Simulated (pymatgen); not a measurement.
# Mn₇CdO₁₂ with part of its O replaced by S

Mn₇CdO₁₂ (space group Im3̄, No. 204), with a = 7.507 Å (computed by DFT). Kinematic patterns for neutrons of 1.225 Å, with 40 % of the O atoms replaced at random by S. Each pattern is scaled to its strongest line.

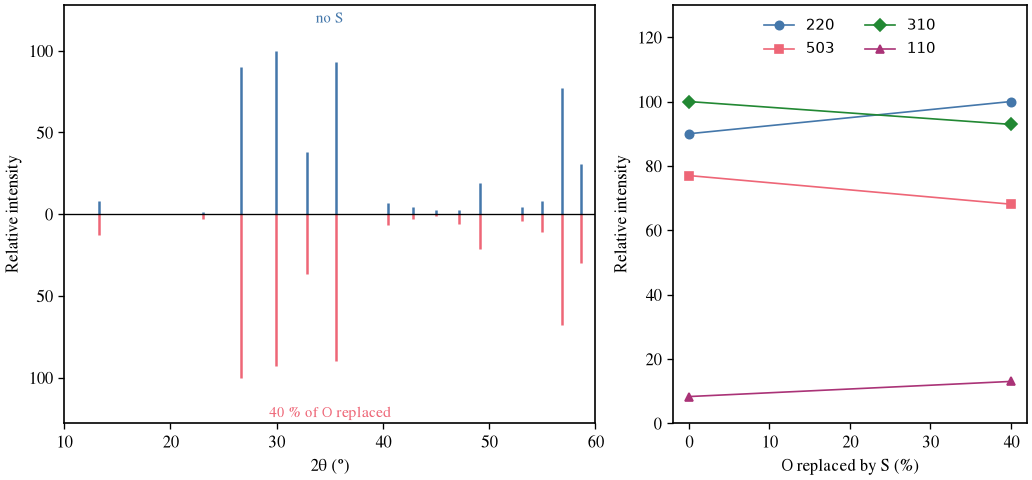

(220) at 26.68° changes most, from 90 % of the strongest line to 100 %. For neutrons O has a scattering length of 5.8 fm and S one of 2.8 fm, so the site's average goes to 4.6 fm. The cell was kept fixed, so the lines stay where they are; in a real solid solution the lattice constants would change too and shift them. Whether Mn₇CdO₁₂ takes this structure at room conditions isn't tested here.

Wall times of the underlying runs (pymatgen, neutron powder pattern, Mn7CdO12): 2 runs, 1.3 s each, on 1 thread of Arm Neoverse V2, shared host.
